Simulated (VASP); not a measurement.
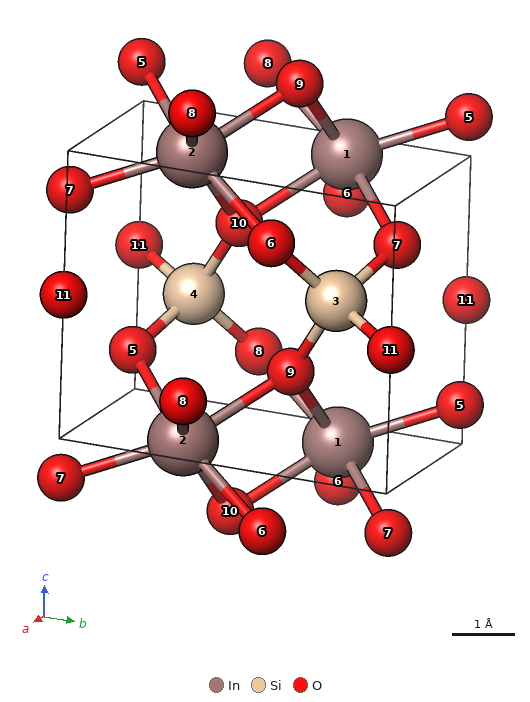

The input geometry (ball-and-stick view of the cell of the calculation, seen slightly off an axis; bonded neighbours outside the cell are drawn too; atoms are numbered from 1 in the order of the input). An atom can appear more than once, as a periodic image.

# Run report: In₂Si₂O₇, dielectric calculation (part 1 of 2)

System: In₂Si₂O₇ (11 atoms in the cell).
Method: Kohn-Sham DFT of a periodic cell, PBEsol, VASP PAW PBE potentials, recommended, no spin polarisation (VASP 6.6.1).

The structure derives from an entry of the Crystallography Open Database. It belongs to a series of runs on one base structure; here: grid = ENCUT=250 k=4x4x5 EDIFF=1e-08 PREC=Accurate LREAL=False SIGMA=0.01.

**OSZICAR**
```
N       E                     dE             d eps       ncg     rms          rms(c)
DAV:   1     0.652770229897E+03    0.65277E+03   -0.24845E+04  2521   0.120E+03
DAV:   2    -0.302764405667E+01   -0.65580E+03   -0.63203E+03  2859   0.388E+02
DAV:   3    -0.839463003953E+02   -0.80919E+02   -0.80004E+02  2722   0.157E+02
DAV:   4    -0.878389591744E+02   -0.38927E+01   -0.38699E+01  3092   0.356E+01
DAV:   5    -0.879859099271E+02   -0.14695E+00   -0.14685E+00  3266   0.642E+00    0.224E+01
DAV:   6    -0.822571333955E+02    0.57288E+01   -0.13938E+01  3876   0.435E+01    0.144E+01
DAV:   7    -0.817844389479E+02    0.47269E+00   -0.19021E+00  3508   0.913E+00    0.490E+00
DAV:   8    -0.816929769130E+02    0.91462E-01   -0.20933E-01  2914   0.262E+00    0.218E+00
DAV:   9    -0.816808116122E+02    0.12165E-01   -0.28043E-02  3548   0.163E+00    0.568E-01
DAV:  10    -0.816814783078E+02   -0.66670E-03   -0.44745E-03  3375   0.556E-01    0.444E-01
[... 154 further cycles ...]
RMM:  11    -0.862604441566E+00    0.22931E-04    0.18878E-06  4328   0.225E-03    0.103E-03
RMM:  12    -0.862608508048E+00   -0.40665E-05    0.13842E-07  4671   0.145E-03    0.243E-04
RMM:  13    -0.862605403893E+00    0.31042E-05   -0.14091E-07  4544   0.864E-04    0.109E-03
RMM:  14    -0.862606225633E+00   -0.82174E-06    0.31247E-07  4273   0.647E-04    0.841E-04
RMM:  15    -0.862605505351E+00    0.72028E-06   -0.38196E-07  4035   0.566E-04    0.192E-04
RMM:  16    -0.862605632576E+00   -0.12722E-06   -0.13984E-07  3695   0.531E-04    0.188E-04
RMM:  17    -0.862605416297E+00    0.21628E-06   -0.42767E-07  3837   0.524E-04    0.270E-05
RMM:  18    -0.862605395575E+00    0.20722E-07   -0.49248E-07  3666   0.514E-04    0.156E-05
RMM:  19    -0.862605412089E+00   -0.16514E-07   -0.55429E-07  3655   0.510E-04    0.125E-05
RMM:  20    -0.862605398150E+00    0.13938E-07   -0.41749E-07  3648   0.507E-04    0.909E-07
```

**Parts of OUTCAR**
```
SYSTEM = In2Si2O7
   PREC = Accurate
   ENCUT = 250
   EDIFF = 1E-8
   ISMEAR = 0
   LREAL = .FALSE.
   LASPH = .TRUE.
   NELM = 100
   ISIF = 2
   GGA = PS
   LEPSILON = .TRUE.

 Found     27 irreducible k-points:

 Following reciprocal coordinates:
            Coordinates               Weight
  0.000000  0.000000  0.000000      1.000000
  0.250000 -0.000000  0.000000      4.000000
  0.500000 -0.000000  0.000000      2.000000
  0.250000  0.250000  0.000000      2.000000
  0.500000  0.250000 -0.000000      4.000000
 -0.250000  0.250000  0.000000      2.000000
   k-points           NKPTS =     27   k-points in BZ     NKDIM =     27   number of bands    NBANDS=     45
   number of dos      NEDOS =    301   number of ions     NIONS =     11
   total plane-waves  NPLWV =  18816
   dimension x,y,z NGX =    28 NGY =   28 NGZ =   24
   dimension x,y,z NGXF=    56 NGYF=   56 NGZF=   48
   ions per type =               2   2   7
   NGX,Y,Z   is equivalent  to a cutoff of   8.57,  8.57,  8.48 a.u.
   NGXF,Y,Z  is equivalent  to a cutoff of  17.15, 17.15, 16.95 a.u.
 SYSTEM =  In2Si2O7
   PREC   = accura    normal or accurate (medium, high low for compatibility)
   ISTART =      0    job   : 0-new  1-cont  2-samecut
   ICHARG =      2    charge: 1-file 2-atom 10-const
   ISPIN  =      1    spin polarized calculation?
   LNONCOLLINEAR =      F non collinear calculations
   LSORBIT =      F    spin-orbit coupling
   LASPH  =      T    aspherical Exc in radial PAW
   ENCUT  =  250.0 eV  18.37 Ry    4.29 a.u.   7.00  7.00  6.07*2*pi/ulx,y,z
   NELM   =    100;   NELMIN=  2; NELMDL= -5     # of ELM steps
   EDIFF  = 0.1E-07   stopping-criterion for ELM
   LREAL  =      F    real-space projection
   EDIFFG = 0.1E-06   stopping-criterion for IOM
   NSW    =      0    number of steps for IOM
   IBRION =     -1    ionic relax: 0-MD 1-quasi-New 2-CG
   NFREE  =      0    steps in history (QN), initial steepest desc. (CG)
   ISIF   =      2    stress and relaxation
   ISYM   =      2    0-nonsym 1-usesym 2-fastsym
   POTIM  = 0.5000    time-step for ionic-motion
   TEBEG  =    0.0;   TEEND  =   0.0 temperature during run
   PSTRESS=    0.0 pullay stress
   NELECT =      76.0000    total number of electrons
   NUPDOWN=      -1.0000    fix difference up-down
   EMIN   =  10.00;   EMAX   =-10.00  energy-range for DOS
   EFERMI =   0.00;   METHOD = LEGACY
   ISMEAR =     0;   SIGMA  =   0.01  broadening in eV -4-tet -1-fermi 0-gaus
   EFERMI_NEDOS =   21; number of points for ismear=-14 and -15
   IALGO  =     38    algorithm
   IMIX   =      4    mixing-type and parameters
     AMIX     =   0.40;   BMIX     =  1.00
     AMIX_MAG =   1.60;   BMIX_MAG =  1.00
  volume/ion in A,a.u.               =      11.89        80.22
  Fermi-wavevector in a.u.,A,eV,Ry     =   1.366201  2.581745 25.395328  1.866504
  Thomas-Fermi vector in A             =   2.492362
   LORBIT       =      0    0 simple, 1 ext, 2 COOP (PROOUT), +10 PAW based schemes
   GGA     = PS    functional components
   LHFCALC =     F    Hartree Fock is set to
   AEXX    =    0.0000 exact exchange contribution
   IVDW    =     0    specifies the selected vdW correction
   LEPSILON=     T    determine dielectric tensor
   LRPA    =     F    only Hartree local field effects (RPA)
 non-spin polarized calculation
 Gauss-broadening in eV      SIGMA  =   0.01
  energy-cutoff  :      250.00
  volume of cell :      130.77
 maximum number of plane-waves:      1186
   NGX = 13   NGY = 13   NGZ = 13

--------------------------------------- Ionic step        1  -------------------------------------------

 number of electron      75.9999993 magnetization

 E-fermi :   3.9618     XC(G=0): -10.7794     alpha+bet :-12.8465

 val. band max:        3.8647731573   @ k =   0.0000   0.0000   0.0000
 cond. band min:       6.7267420217   @ k =   0.0000   0.0000   0.0000
 fundamental gap:      2.8619688644
 Fermi energy:         3.9617581288

 k-point     1 :       0.0000    0.0000    0.0000
  band No.  band energies     occupation
      1     -15.5122      2.00000
      2     -14.1952      2.00000
      3     -14.0033      2.00000
      4     -13.6396      2.00000
      5     -13.5094      2.00000
      6     -13.4569      2.00000
      7     -13.3967      2.00000
      8      -8.2078      2.00000
      9      -8.0695      2.00000
     10      -8.0609      2.00000
     11      -8.0563      2.00000
     12      -8.0155      2.00000
     13      -7.9919      2.00000
     14      -7.9390      2.00000
     15      -7.9043      2.00000
     16      -7.8977      2.00000
     17      -7.7360      2.00000
     18      -3.5647      2.00000
     19      -3.0966      2.00000
     20      -1.6883      2.00000
     21      -0.6744      2.00000
     22      -0.6445      2.00000
     23      -0.2076      2.00000
     24       0.2480      2.00000
     25       0.3190      2.00000
     26       0.9646      2.00000
     27       1.1145      2.00000
     28       1.1259      2.00000
     29       1.9024      2.00000
     30       1.9761      2.00000
     31       2.2999      2.00000
     32       2.5576      2.00000
     33       2.5724      2.00000
     34       2.8218      2.00000
     35       3.0121      2.00000
     36       3.3846      2.00000
     37       3.4492      2.00000
     38       3.8648      2.00000
     39       6.7267      0.00000
     40      10.4294      0.00000
     41      11.7462      0.00000
     42      12.3700      0.00000
     43      12.4231      0.00000
     44      14.3446      0.00000
     45      14.3766      0.00000

 k-point     2 :       0.2500   -0.0000    0.0000
  band No.  band energies     occupation
      1     -15.3835      2.00000
      2     -14.5184      2.00000
      3     -13.7887      2.00000
      4     -13.6498      2.00000
      5     -13.5495      2.00000
      6     -13.4337      2.00000
      7     -13.4086      2.00000
      8      -8.2024      2.00000
      9      -8.1464      2.00000
     10      -8.0876      2.00000
     11      -8.0621      2.00000
     12      -8.0399      2.00000
     13      -7.9420      2.00000
     14      -7.9178      2.00000
     15      -7.8721      2.00000
     16      -7.8183      2.00000
     17      -7.7271      2.00000
     18      -3.9103      2.00000
     19      -2.6549      2.00000
     20      -1.6127      2.00000
     21      -0.7170      2.00000
     22      -0.6671      2.00000
     23      -0.3445      2.00000
     24       0.2330      2.00000
     25       0.3187      2.00000
     26       0.9388      2.00000
     27       1.2468      2.00000
     28       1.3727      2.00000
     29       1.5949      2.00000
     30       1.6903      2.00000
     31       2.1359      2.00000
     32       2.5717      2.00000
     33       2.6207      2.00000
     34       3.1231      2.00000
     35       3.1368      2.00000
     36       3.2621      2.00000
     37       3.4380      2.00000
     38       3.7994      2.00000
     39       7.5997      0.00000
     40      10.1704      0.00000
     41      11.7778      0.00000
     42      12.2920      0.00000
     43      12.7010      0.00000
     44      13.3268      0.00000
     45      14.1783      0.00000

 k-point     3 :       0.5000   -0.0000    0.0000
  band No.  band energies     occupation
      1     -15.1620      2.00000
      2     -14.8263      2.00000
      3     -13.7818      2.00000
      4     -13.5696      2.00000
      5     -13.5317      2.00000
      6     -13.4595      2.00000
      7     -13.4143      2.00000
      8      -8.2219      2.00000
      9      -8.1436      2.00000
     10      -8.1048      2.00000
     11      -8.0800      2.00000
     12      -8.0561      2.00000
     13      -7.9271      2.00000
     14      -7.8937      2.00000
     15      -7.8643      2.00000
     16      -7.7767      2.00000
     17      -7.6859      2.00000
     18      -4.1086      2.00000
     19      -2.2772      2.00000
     20      -1.5862      2.00000
     21      -0.7721      2.00000
     22      -0.4202      2.00000
     23      -0.3995      2.00000
     24       0.1301      2.00000
     25       0.1685      2.00000
     26       0.5879      2.00000
     27       1.0273      2.00000
     28       1.3896      2.00000
     29       1.8680      2.00000
     30       1.9529      2.00000
     31       2.2758      2.00000
     32       2.5180      2.00000
     33       2.5659      2.00000
     34       2.6707      2.00000
     35       3.2672      2.00000
     36       3.3292      2.00000
     37       3.5572      2.00000
     38       3.7675      2.00000
     39       8.9733      0.00000
     40       9.3097      0.00000
     41      11.5658      0.00000
     42      12.5592      0.00000
     43      12.6546      0.00000
     44      13.5708      0.00000
     45      13.8186      0.00000

 k-point     4 :       0.2500    0.2500    0.0000
  band No.  band energies     occupation
      1     -15.1958      2.00000
      2     -14.7916      2.00000
      3     -13.7374      2.00000
      4     -13.6545      2.00000
      5     -13.5936      2.00000
      6     -13.4675      2.00000
      7     -13.3456      2.00000
      8      -8.1840      2.00000
      9      -8.1716      2.00000
     10      -8.1314      2.00000
     11      -8.0650      2.00000
     12      -7.9991      2.00000
     13      -7.9729      2.00000
     14      -7.9043      2.00000
     15      -7.8656      2.00000
     16      -7.7558      2.00000
     17      -7.7054      2.00000
     18      -4.1529      2.00000
     19      -2.1154      2.00000
     20      -1.4819      2.00000
     21      -1.1477      2.00000
     22      -0.5046      2.00000
     23      -0.2286      2.00000
     24       0.0282      2.00000
     25       0.2682      2.00000
     26       0.4594      2.00000
     27       1.2129      2.00000
     28       1.3040      2.00000
     29       1.4887      2.00000
     30       1.8510      2.00000
     31       2.0196      2.00000
     32       2.5138      2.00000
     33       2.7320      2.00000
     34       3.1717      2.00000
     35       3.3251      2.00000
     36       3.3933      2.00000
     37       3.4023      2.00000
     38       3.6210      2.00000
     39       8.4368      0.00000
     40       9.8761      0.00000
     41      11.6217      0.00000
     42      12.1131      0.00000
     43      12.8109      0.00000
     44      12.9052      0.00000
     45      14.3776      0.00000
```

Timing: the VASP run behind this (11 atoms in its input) took 5.7 min (wall time) on one MPI rank of Intel Xeon 6975P-C (Granite Rapids). Launch command: `mpirun -np 1 vasp_std > vasp.out`. The host was shared, so the time is rough.
